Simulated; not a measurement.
## AlBH₂ClO₂F (charge +1): single-point calculation

The run: single-point calculation of AlBH₂ClO₂F, charge +1, multiplicity 10. Method and program: UKS wB97X-V/x2c-TZVPPall.

Some settings of this run were made unusual or wrong on purpose. The geometry comes from this level: PBE0-D4/def2-TZVP. Figures and captions count atoms from 1; the log counts them from 0 in places.

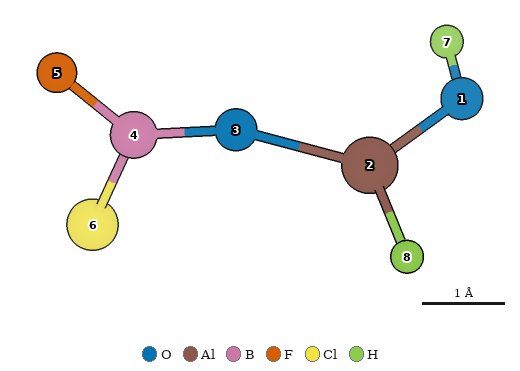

Figure 1. The structure as given in the input (ball-and-stick view, seen at a tilt; atoms are numbered from 1 in the order of the input). Sticks mark near contacts.

The input
```yaml
crystal:
  periodic: [false, false, false]
  atoms:
    - {symbol: O, position_ang: [-0.153940, -2.077814, -1.179734]}
    - {symbol: Al, position_ang: [-0.551204, -1.150943, 0.164373]}
    - {symbol: O, position_ang: [0.304336, 0.280278, 0.489084]}
    - {symbol: B, position_ang: [0.547659, 1.579088, 0.467355]}
    - {symbol: F, position_ang: [1.579294, 2.099339, 1.112445]}
    - {symbol: Cl, position_ang: [-0.482610, 2.709230, -0.428618]}
    - {symbol: H, position_ang: [0.511717, -1.870085, -1.832422]}
    - {symbol: H, position_ang: [-1.663051, -1.626192, 1.151717]}
basis:
  gaussian: {orbitals: x2c-TZVPPall}
total_charge: 1
magnetization: {spin_polarized: true, initial_magnetization: 9}
hamiltonian: {xc: {name: wB97X-V}}
output: {forces: true}
```

Run on 4 threads of Arm Neoverse V2, 23 GiB of memory available, shared host.

Run as:
```bash
dft run in.yaml --threads 4 --pin off --events-out ev --progress --plain --max-ram 10444MiB
```

Log
```
Functional definition: wB97X-V
  name "wB97X-V"
  cite "Mardirossian & Head-Gordon, Phys. Chem. Chem. Phys. 16, 9904 (2014) doi:10.1039/C3CP54374A"
  cite "Becke, J. Chem. Phys. 107, 8554 (1997) doi:10.1063/1.475007"
  cite "Vydrov & Van Voorhis, J. Chem. Phys. 133, 244103 (2010) doi:10.1063/1.3521275"
  parameter omega = 0.3/bohr
  parameter cx = 0.167
  parameter cx1 = 0.603
  parameter cx2 = 1.194
  parameter css0 = 0.556
  parameter css1 = -0.257
  parameter cos0 = 1.219
  parameter cos1 = -1.850
  parameter b = 6.0
  parameter c = 0.01
  exchange = spin_sum(e_x_unif_sr(omega)*poly(b97_u_x, 1 - cx, cx1, cx2)) + cx*exact_x_sr(omega) + exact_x_lr(omega)
  correlation = spin_sum(e_c_pw_same_spin*poly(b97_u_same, css0, css1))
      + integral(e_c_pw_opposite_spin*poly(b97_u_opposite, cos0, cos1)) + vv10(b, c)
1326 factors; their error is unknown
272 factors; integrals over basis functions are off by at most 1.5e-5 eV
mean field evaluation 1: about -26629.8902 eV, gradient 7.5e1 eV
mean field evaluation 2: about -26403.3268 eV, gradient 2.2e2 eV
mean field evaluation 4: about -26653.7326 eV, gradient 3.0e1 eV
mean field evaluation 8: about -26657.9412 eV, gradient 1.3e0 eV
mean field evaluation 16: about -26658.0799 eV, gradient 8.9e-2 eV
mean field evaluation 32: about -26658.1275 eV, gradient 2.7e-5 eV
mean field -26658.12748464 eV, -979.6681155326 hartree, gradient 8.4e-6 eV, S^2 24.762149; 6 other end points of the search recorded, 0 dependent functions left out
the calculation of the forces begins
reference -26658.12748751 eV, -979.6681156381 hartree; 35, 26 occupied and 201, 210 virtual orbitals, 1326 factors
Total energy: -26658.12748751 eV, -979.6681156381 hartree
Relativity: scalar
Atom 0 at    -0.153940    -2.077814    -1.179734 Å, force     0.202462    -3.926050    -4.062192 eV/Å
Atom 1 at    -0.551204    -1.150943     0.164373 Å, force     0.306666     0.867568     1.358020 eV/Å
Atom 2 at     0.304336     0.280278     0.489084 Å, force     0.831924    -3.754848     1.260031 eV/Å
Atom 3 at     0.547659     1.579088     0.467355 Å, force     3.291148     0.128104     2.320979 eV/Å
Atom 4 at     1.579294     2.099339     1.112445 Å, force     2.528720     1.387094     1.616529 eV/Å
Atom 5 at    -0.482610     2.709230    -0.428618 Å, force    -4.825931     6.300035    -4.310792 eV/Å
Atom 6 at     0.511717    -1.870085    -1.832422 Å, force     1.282457     0.232213    -1.388865 eV/Å
Atom 7 at    -1.663051    -1.626192     1.151717 Å, force    -3.617444    -1.234115     3.206291 eV/Å
Dipole moment:    -0.538778    -0.388606    -0.676218 e Å
```

Outcome

| quantity | value |
| --- | --- |
| outcome | converged |
| total energy | −26658.1275 eV |
| ⟨S²⟩ | 24.762 |
| SCF solution under orbital rotations | stable |
| largest force (length of the vector) | 9.031 eV/Å |
| wall time | 45 s (CPU time 2.9 min) |
| peak memory | 1.4 GiB |

This input holds a deliberate fault: spin. The run converged all the same; its numbers are those of the faulty input and shouldn't be used.
